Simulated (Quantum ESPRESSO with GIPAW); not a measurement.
# SbOF: NMR parameters from first principles

Aim: the magnetic shielding of every site in SbOF.

Main program and level: Quantum ESPRESSO with GIPAW 8.0dev (patched build); DFT, PBEsol, plane-wave PAW (pslibrary 1.0.0 recipes), scalar-relativistic, GIPAW; a patched development version of the program.

### Step 1. The starting structure

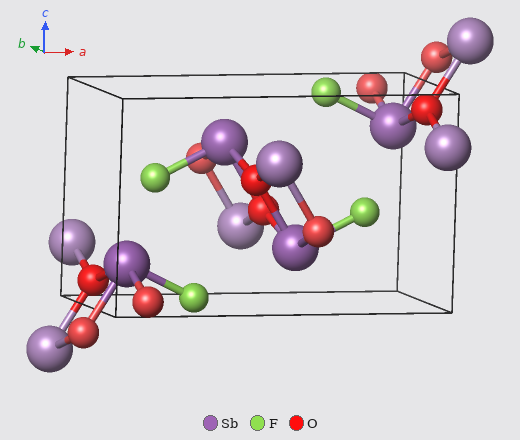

The starting structure, seen slightly off an axis (antimony purple, fluorine green, oxygen red). Some periodic images of atoms are drawn too.

The cell is an entry of the Crystallography Open Database; it need not be the form that is stable at ambient conditions.

This structure had its atoms relaxed beforehand (DFT, PBEsol, plane-wave PAW (pslibrary 1.0.0 recipes), Quantum ESPRESSO with GIPAW), starting from the database entry, since shieldings follow bond lengths closely.

### Step 2. Self-consistent run

The shielding is a linear response of the occupied states, which this run provides. It is converged far beyond what an energy needs, since the response uses the wavefunctions themselves. No empty states are asked for: the response is solved without them. The mesh has a spacing of 0.24 Å⁻¹ at most. The PAW files were made with ld1.x from the pslibrary 1.0.0 recipes, with GIPAW reconstruction switched on (the recipe of F slightly mended, as the packaged one fails to give a sound file).

scf.in

```
&control
  calculation = 'scf'
  prefix = 'x'
  outdir = './tmp/'
  pseudo_dir = './'
/
&system
  ibrav = 0
  nat = 12
  ntyp = 3
  ecutwfc = 55
  ecutrho = 330
  nbnd = 36
/
&electrons
  conv_thr = 1.0d-10
  mixing_beta = 0.7
  electron_maxstep = 100
/
ATOMIC_SPECIES
  Sb 121.760 Sb.pbesol-n-kjpaw_psl.1.0.0-gipaw.UPF
  F 18.998 F.pbesol-n-kjpaw_psl.1.0.0-gipaw.UPF
  O 15.999 O.pbesol-n-kjpaw_psl.1.0.0-gipaw.UPF
CELL_PARAMETERS angstrom
  8.87300000 0.00000000 0.00000000
  0.00000000 4.09900000 0.00000000
  0.00000000 0.00000000 5.48300000
ATOMIC_POSITIONS crystal
  Sb 0.93062767 0.75000000 0.78187267
  Sb 0.56937233 0.25000000 0.28187267
  Sb 0.43062767 0.75000000 0.71812733
  Sb 0.06937233 0.25000000 0.21812733
  F 0.72791382 0.75000000 0.94065045
  F 0.77208618 0.25000000 0.44065045
  F 0.22791382 0.75000000 0.55934955
  F 0.27208618 0.25000000 0.05934955
  O 0.94671352 0.25000000 0.90610829
  O 0.55328648 0.75000000 0.40610829
  O 0.44671352 0.25000000 0.59389171
  O 0.05328648 0.75000000 0.09389171
K_POINTS automatic
  3 7 5 1 1 1
```

On the command line:

```bash
mpirun -np 4 pw.x -nk 4 -in scf.in > scf.out
```

What it wrote:

```text
[...]
as large as its charge; the limit is 4.5
     Functions over the limit replaced by smooth ones with the moment of the charge, as mend_augmentation asks: 1
     This moves results (see INPUT_PW). Waves and levels in the save fit builds from 8.0dev_s219 on
     using ibrav=0 with symmetry is DISCOURAGED, use correct ibrav instead

     bravais-lattice index     =            0
     lattice parameter (alat)  =      16.7675  a.u.
     unit-cell volume          =    1345.7465 (a.u.)^3
     number of atoms/cell      =           12
     number of atomic types    =            3
     number of electrons       =        72.00
     number of Kohn-Sham states=           36
     kinetic-energy cutoff     =      55.0000  Ry
     charge density cutoff     =     330.0000  Ry
     scf convergence threshold =      1.0E-10
     mixing beta               =       0.7000
     number of iterations used =            8  plain     mixing
     Exchange-correlation= SLA-PW-PSX-PSC
                           (   1   4  10   8   0   0   0)
[...]
Sb                5.00   121.76000     Sb( 1.00)
     F                 7.00    18.99800     F ( 1.00)
     O                 6.00    15.99900     O ( 1.00)

      8 Sym. Ops., with inversion, found ( 6 have fractional translation)
[...]
number of k points=    24
[...]
Dense  grid:   136195 G-vectors     FFT dimensions: ( 100,  48,  60)

     Smooth grid:    74191 G-vectors     FFT dimensions: (  80,  40,  50)

     Initial potential from superposition of free atoms

     starting charge      71.9977, renormalised to      72.0000
     Starting wfcs are   48 randomized atomic wfcs

     Self-consistent Calculation

     iteration #  1     ecut=    55.00 Ry     beta= 0.70
     Davidson diagonalization with overlap
     ethr =  1.00E-02,  avg # of iterations =  2.0

     total energy              =   -1766.20056132 Ry
     estimated scf accuracy    <       2.97715407 Ry

     iteration #  2     ecut=    55.00 Ry     beta= 0.70
     Davidson diagonalization with overlap
     ethr =  4.13E-03,  avg # of iterations =  6.2

     total energy              =   -1767.28606237 Ry
     estimated scf accuracy    <       4.45980292 Ry

     iteration #  3     ecut=    55.00 Ry     beta= 0.70
     Davidson diagonalization with overlap
     ethr =  4.13E-03,  avg # of iterations =  2.0

     total energy              =   -1767.41816326 Ry
     estimated scf accuracy    <       0.90408306 Ry

[...]
total energy              =   -1768.00467628 Ry
[...]
iteration # 27     ecut=    55.00 Ry     beta= 0.70
     Davidson diagonalization with overlap
     ethr =  3.44E-12,  avg # of iterations =  1.9

     total energy              =   -1768.00467628 Ry
     estimated scf accuracy    <          1.3E-09 Ry

     iteration # 28     ecut=    55.00 Ry     beta= 0.70
     Davidson diagonalization with overlap
     ethr =  1.84E-12,  avg # of iterations =  5.0

     End of self-consistent calculation
     [one-electron energies left out]

!    total energy              =   -1768.00467628 Ry
     total all-electron energy =    -53227.611456 Ry
     estimated scf accuracy    <          5.7E-11 Ry

     The total energy is the sum of the following terms:
     one-electron contribution =    -178.71611409 Ry
     hartree contribution      =     133.86333453 Ry
     xc contribution           =    -115.86025853 Ry
     ewald contribution        =    -236.93411372 Ry
     one-center paw contrib.   =   -1370.35752446 Ry

     convergence has been achieved in  28 iterations
[...]
JOB DONE.
```

The job ended after 2.9 min (4 MPI ranks of Arm Neoverse V2, shared host; peak memory 1.2 GiB).

It converged in 28 cycles to an estimated accuracy of 6e-11 Ry, on 24 irreducible k-points.

### Step 3. Shieldings

The job finds the current that a weak uniform field induces (applied as a long wave, q_gipaw) and the field that this current makes at each nucleus. On atoms with p or d valence electrons much of the paramagnetic part arises close to the nucleus, where the PAW partial waves rebuild the true states. pawproj makes the reconstruction use the PAW data sets' own projectors.

nmr.in

```
&inputgipaw
  job = 'nmr'
  prefix = 'x'
  tmp_dir = './tmp/'
  restart_mode = 'from_scratch'
  verbosity = 'low'
  q_gipaw = 0.01
  spline_ps = .true.
  conv_threshold = 1.0d-11
  use_nmr_macroscopic_shape = .false.
  pawproj(1) = .true.
  pawproj(2) = .true.
  pawproj(3) = .true.
/
```

On the command line:

```bash
mpirun -np 4 gipaw.x -in nmr.in > nmr.out
```

What it wrote:

```text
[banner, memory and clock lines left out]
[a note of our patched build left out]

     Parallelizing q-star over 1 images

     IMPORTANT: XC functional enforced from input :
     Exchange-correlation= PBESOL
                           (   1   4  10   8   0   0   0)
     Any further DFT definition will be discarded
     Please, verify this is what you really want

     In Sb.pbesol-n-kjpaw_psl.1.0.0-gipaw.UPF the largest augmentation function (projectors 2 and 5, L = 2) is 10.5 times
     as large as its charge; the limit is 4.5
     Functions over the limit replaced by smooth ones with the moment of the charge, as in the saved run: 1

[...]
alpha_pv=     44.9237 eV

     spline_ps is .false., expect some extrapolation errors

     q-space interpolation up to    66.00 Rydberg

     GIPAW job: nmr
     NMR macroscopic correction: no
[...]
Computing the magnetic susceptibility     isolve=0    ethr=  0.1000E-10
     Starting from scratch
     k-point #    1 of    24      pool #  1    cpu time:       1.3
[...]
End of magnetic susceptibility calculation

     f-sum rule (1st term):
           -66.9508          0.0000          0.0000
             0.0000        -66.8574          0.0000
             0.0000          0.0000        -66.8791

     f-sum rule (2nd term):
            -2.2726          0.0000          0.0000
             0.0000         -2.3751          0.0000
             0.0000          0.0000         -2.3449

     f-sum rule (should be   -69.2123):
           -69.2234          0.0000          0.0000
             0.0000        -69.2325          0.0000
             0.0000          0.0000        -69.2240

[... susceptibilities left out ...]
     Contributions to the NMR chemical shifts: -------------------------------

     Macroscopic shape contribution in ppm:                    0.00
             0.0000          0.0000          0.0000
             0.0000          0.0000          0.0000
             0.0000          0.0000          0.0000

     Core contribution in ppm:

     Atom  1  Sb  pos: (  0.930628  0.346472  0.483152)  core sigma:        5410.39
     Atom  2  Sb  pos: (  0.569372  0.115491  0.174181)  core sigma:        5410.39
     Atom  3  Sb  pos: (  0.430628  0.346472  0.443761)  core sigma:        5410.39
     Atom  4  Sb  pos: (  0.069372  0.115491  0.134790)  core sigma:        5410.39
     Atom  5  F   pos: (  0.727914  0.346472  0.581267)  core sigma:         305.83
     Atom  6  F   pos: (  0.772086  0.115491  0.272296)  core sigma:         305.83
     Atom  7  F   pos: (  0.227914  0.346472  0.345646)  core sigma:         305.83
     Atom  8  F   pos: (  0.272086  0.115491  0.036675)  core sigma:         305.83
     Atom  9  O   pos: (  0.946714  0.115491  0.559922)  core sigma:         270.50
     Atom 10  O   pos: (  0.553286  0.346472  0.250951)  core sigma:         270.50
     Atom 11  O   pos: (  0.446714  0.115491  0.366991)  core sigma:         270.50
     Atom 12  O   pos: (  0.053286  0.346472  0.058020)  core sigma:         270.50

     Bare contribution in ppm:

     Atom  1  Sb  pos: (  0.930628  0.346472  0.483152)  bare sigma:         -10.95
[...]
Atom  2  Sb  pos: (  0.569372  0.115491  0.174181)  bare sigma:         -10.95
[...]
Atom  3  Sb  pos: (  0.430628  0.346472  0.443761)  bare sigma:         -10.95
[...]
Atom  4  Sb  pos: (  0.069372  0.115491  0.134790)  bare sigma:         -10.95
[...]
Atom  5  F   pos: (  0.727914  0.346472  0.581267)  bare sigma:          72.86
[...]
Atom  6  F   pos: (  0.772086  0.115491  0.272296)  bare sigma:          72.86
[...]
Atom  7  F   pos: (  0.227914  0.346472  0.345646)  bare sigma:          72.86
[...]
Atom  8  F   pos: (  0.272086  0.115491  0.036675)  bare sigma:          72.86
[...]
Atom  9  O   pos: (  0.946714  0.115491  0.559922)  bare sigma:         -12.76
[...]
Atom 10  O   pos: (  0.553286  0.346472  0.250951)  bare sigma:         -12.76
[...]
Atom 11  O   pos: (  0.446714  0.115491  0.366991)  bare sigma:         -12.76
[...]
Atom 12  O   pos: (  0.053286  0.346472  0.058020)  bare sigma:         -12.76
[...]
Diamagnetic contribution in ppm:

     Atom  1  Sb  pos: (  0.930628  0.346472  0.483152)  dia sigma:          -5.70
[...]
Atom  2  Sb  pos: (  0.569372  0.115491  0.174181)  dia sigma:          -5.70
[...]
Atom  3  Sb  pos: (  0.430628  0.346472  0.443761)  dia sigma:          -5.70
[...]
Atom  4  Sb  pos: (  0.069372  0.115491  0.134790)  dia sigma:          -5.70
[...]
Atom  5  F   pos: (  0.727914  0.346472  0.581267)  dia sigma:          42.63
[...]
Atom  6  F   pos: (  0.772086  0.115491  0.272296)  dia sigma:          42.63
[...]
Atom  7  F   pos: (  0.227914  0.346472  0.345646)  dia sigma:          42.63
[...]
Atom  8  F   pos: (  0.272086  0.115491  0.036675)  dia sigma:          42.63
[...]
Atom 11  O   pos: (  0.446714  0.115491  0.366991)  dia sigma:          17.17
[...]
Atom 12  O   pos: (  0.053286  0.346472  0.058020)  dia sigma:          17.17
[...]
Paramagnetic contribution in ppm:

     Atom  1  Sb  pos: (  0.930628  0.346472  0.483152)  para sigma:       -3693.09
[...]
Atom  2  Sb  pos: (  0.569372  0.115491  0.174181)  para sigma:       -3693.09
[...]
Atom  3  Sb  pos: (  0.430628  0.346472  0.443761)  para sigma:       -3693.09
[...]
Atom  4  Sb  pos: (  0.069372  0.115491  0.134790)  para sigma:       -3693.09
[...]
Atom  5  F   pos: (  0.727914  0.346472  0.581267)  para sigma:          99.47
[...]
Atom  6  F   pos: (  0.772086  0.115491  0.272296)  para sigma:          99.47
[...]
Atom  7  F   pos: (  0.227914  0.346472  0.345646)  para sigma:          99.47
[...]
Atom  8  F   pos: (  0.272086  0.115491  0.036675)  para sigma:          99.47
[...]
Atom  9  O   pos: (  0.946714  0.115491  0.559922)  para sigma:         -91.39
[...]
Atom 10  O   pos: (  0.553286  0.346472  0.250951)  para sigma:         -91.39
[...]
Atom 11  O   pos: (  0.446714  0.115491  0.366991)  para sigma:         -91.39
[...]
Atom 12  O   pos: (  0.053286  0.346472  0.058020)  para sigma:         -91.39
[...]
Paramagnetic US occ-occ contribution in ppm:

     Atom  1  Sb  pos: (  0.930628  0.346472  0.483152)  para_oo sigma:          -7.28
[...]
Atom  2  Sb  pos: (  0.569372  0.115491  0.174181)  para_oo sigma:          -7.28
[...]
Atom  3  Sb  pos: (  0.430628  0.346472  0.443761)  para_oo sigma:          -7.28
[...]
Atom  4  Sb  pos: (  0.069372  0.115491  0.134790)  para_oo sigma:          -7.28
[...]
Atom  5  F   pos: (  0.727914  0.346472  0.581267)  para_oo sigma:          -1.99
[...]
Atom  6  F   pos: (  0.772086  0.115491  0.272296)  para_oo sigma:          -1.99
[...]
Atom  7  F   pos: (  0.227914  0.346472  0.345646)  para_oo sigma:          -1.99
[...]
Atom  8  F   pos: (  0.272086  0.115491  0.036675)  para_oo sigma:          -1.99
[...]
Atom  9  O   pos: (  0.946714  0.115491  0.559922)  para_oo sigma:          -2.71
[...]
Atom 10  O   pos: (  0.553286  0.346472  0.250951)  para_oo sigma:          -2.71
[...]
Atom 11  O   pos: (  0.446714  0.115491  0.366991)  para_oo sigma:          -2.71
[...]
Atom 12  O   pos: (  0.053286  0.346472  0.058020)  para_oo sigma:          -2.71
[...]
Paramagnetic US L_R Q_R contribution in ppm:

     Atom  1  Sb  pos: (  0.930628  0.346472  0.483152)  para_lq sigma:         589.74
[...]
Atom  2  Sb  pos: (  0.569372  0.115491  0.174181)  para_lq sigma:         589.74
[...]
Atom  3  Sb  pos: (  0.430628  0.346472  0.443761)  para_lq sigma:         589.74
[...]
Atom  4  Sb  pos: (  0.069372  0.115491  0.134790)  para_lq sigma:         589.74
[...]
Atom  5  F   pos: (  0.727914  0.346472  0.581267)  para_lq sigma:        -326.81
[...]
Atom  6  F   pos: (  0.772086  0.115491  0.272296)  para_lq sigma:        -326.81
[...]
Atom  7  F   pos: (  0.227914  0.346472  0.345646)  para_lq sigma:        -326.81
[...]
Atom  8  F   pos: (  0.272086  0.115491  0.036675)  para_lq sigma:        -326.81
[...]
Atom  9  O   pos: (  0.946714  0.115491  0.559922)  para_lq sigma:        -215.58
[...]
Atom 10  O   pos: (  0.553286  0.346472  0.250951)  para_lq sigma:        -215.58
[...]
Atom 11  O   pos: (  0.446714  0.115491  0.366991)  para_lq sigma:        -215.58
[...]
Atom 12  O   pos: (  0.053286  0.346472  0.058020)  para_lq sigma:        -215.58
[...]
Total NMR chemical shifts in ppm: ---------------------------------------
     (adopting the Simpson convention for anisotropy and asymmetry)-----------

     Atom  1  Sb  pos: (  0.930628  0.346472  0.483152)  Total sigma:        2283.11
          2307.5228          0.0000       -108.0738
            -0.0000       1735.2664         -0.0000
           -87.0953          0.0000       2806.5283

     Sb      1    anisotropy:   -821.76    eta:    0.9781
[...]
Atom  2  Sb  pos: (  0.569372  0.115491  0.174181)  Total sigma:        2283.11
[... its tensor is left out ...]
     Atom  3  Sb  pos: (  0.430628  0.346472  0.443761)  Total sigma:        2283.11
[... its tensor is left out ...]
     Atom  4  Sb  pos: (  0.069372  0.115491  0.134790)  Total sigma:        2283.11
[... its tensor is left out ...]
     Atom  5  F   pos: (  0.727914  0.346472  0.581267)  Total sigma:         191.98
           241.9344          0.0000        -78.7671
            -0.0000        161.9039         -0.0000
           -68.6849          0.0000        172.1079

     F       5    anisotropy:    144.92    eta:    0.3774
[...]
Atom  6  F   pos: (  0.772086  0.115491  0.272296)  Total sigma:         191.98
[... its tensor is left out ...]
     Atom  7  F   pos: (  0.227914  0.346472  0.345646)  Total sigma:         191.98
[... its tensor is left out ...]
     Atom  8  F   pos: (  0.272086  0.115491  0.036675)  Total sigma:         191.98
[... its tensor is left out ...]
     Atom  9  O   pos: (  0.946714  0.115491  0.559922)  Total sigma:         -34.76
           -76.9426         -0.0000         37.6847
             0.0000         12.9726          0.0000
            33.7341         -0.0000        -40.3059

     O       9    anisotropy:    -96.00    eta:    0.4916
[...]
Atom 10  O   pos: (  0.553286  0.346472  0.250951)  Total sigma:         -34.76
[... its tensor is left out ...]
     Atom 11  O   pos: (  0.446714  0.115491  0.366991)  Total sigma:         -34.76
[... its tensor is left out ...]
     Atom 12  O   pos: (  0.053286  0.346472  0.058020)  Total sigma:         -34.76
[... its tensor is left out ...]
```

Elapsed: 22 min, on 4 MPI ranks; peak memory 0.65 GiB; 89 min of CPU time.

The f-sum rule is met to 0.020 of 69.2 (0.03 %). Converged shieldings require that this miss be small, but a small miss does not prove them. This build smooths some augmentation functions of the files as it reads them, which, it says, moves results; by how much was not measured here.

From the symmetric part of each tensor, with principal values σ11 ≤ σ22 ≤ σ33: σ_iso is their mean, the span is σ33 − σ11 and the skew 3(σ_iso − σ22)/span. (gipaw.x prints an anisotropy in another convention.)

```csv
site,atom no.,atoms in cell,σ_iso (ppm),span (ppm),skew
Sb,1,4,2283,1090,-0.02
F,5,4,192.0,163.1,0.55
O,9,4,-34.8,111.7,-0.44
```

The macroscopic shape term is switched off. For a spherical sample the valence susceptibility of this run would add about 5 ppm to every site, a rough estimate, since the susceptibility converges slowly and lacks part of the PAW terms. Differences within the crystal don't depend on it, but shieldings of different compounds can't be compared to better than a few ppm without it.

In this run the largest span among the lighter atoms is that of F (site symmetry m), with principal values 125.4, 161.9 and 288.6 ppm. On F the most shielded direction lies 7° off its short bond to Sb: a field along the bond can't mix the bonding orbital with those across it, so the paramagnetic term is smallest there.

How the isotropic values are made up (ppm). The core part is that of the free atom's core; bare is the current of the smooth valence states; the last two are what the PAW spheres add to the diamagnetic and the paramagnetic current:

| site | core | bare | reconstruction, dia | reconstruction, para |
| --- | --- | --- | --- | --- |
| Sb | 5410.4 | -10.9 | -5.7 | -3110.6 |
| F | 305.8 | 72.9 | 42.6 | -229.3 |
| O | 270.5 | -12.8 | 17.2 | -309.7 |

17O and 121Sb also have a quadrupolar coupling here. It is not given: on PAW files the efg job of this gipaw.x leaves out the augmentation charge of neighbouring atoms and can miss by tens of per cent.

### Step 4. NMR parameters by site

Covalently bonded atoms count as neighbours within 1.18 times the sum of their radii. Otherwise a cation's neighbours lie within 1.2 times its shortest bond (1.3 for large cations, each anion's radius taken off where they differ), and an anion's are the cations that count it.

```csv
site,atom no.,atoms in cell,surroundings,bonds (Å),σ_iso (ppm)
Sb,1,4,SbFO3,2.00 to 2.16,2283
F,5,4,bound to Sb,1.998,192.0
O,9,4,bound to Sb3,2.03 to 2.16,-34.8
```

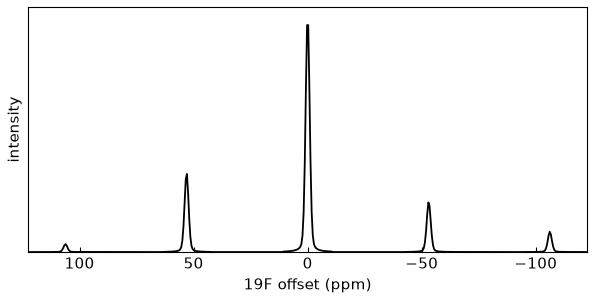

Simulated spectrum: 19F MAS at 30 kHz, 14.1 T (565.1 MHz), lines broadened by 2 ppm; the axis counts ppm from the isotropic position of F, as −Δσ; rigid lattice, with dipolar and J couplings left out. Lines over 1.5 % of the strongest (ppm: area): 106.2: 0.03, 53.1: 0.33, 0.0: 1.00, -53.1: 0.21, -106.2: 0.08. Spinning sidebands lie 53.1 ppm apart.

### Step 5. Results

* 19F shielding without shape term: 192.0 ppm
* 17O shielding without shape term: -34.8 ppm
* 121Sb shielding without shape term: 2283 ppm

**Reading.** 19F has one site (bound to Sb), with isotropic shielding 192.0 ppm (shape term left out). A shift needs a reference, δ = σ_ref − σ, fixed on measured compounds; for 19F of this kind at this level too few were at hand, or they scattered too widely about a line, so none is given. No sound run at another cutoff or mesh is at hand, so convergence rests on the f-sum rule and on experience with these files. Spin-orbit coupling is missing, which matters for Sb and for the light atoms bound to such centres. The scalar-relativistic files are used with non-relativistic response operators, which weighs most on the heavy atoms' own shieldings. This build of gipaw.x prints that it is not audited and that its numbers are no references by themselves. It also reports spline_ps as false although the input sets it; why was not traced.

[Banner, clock, file and message-heading lines were taken out of the pw.x and gipaw.x logs.]

[Logs are printed without paths, hosts, clocks, repeated set-up lines and the standing remarks that a program may print on its own settings, such as how far it seeks lower states.]

[Hosts, paths, dates, database ids (printed as entryN), source tags and the programs' standing remarks are cut or masked in the printed files.]

[Where no reference line passes its bar on scatter, no shift is given, so a measured shift of this compound may stand uncompared.]
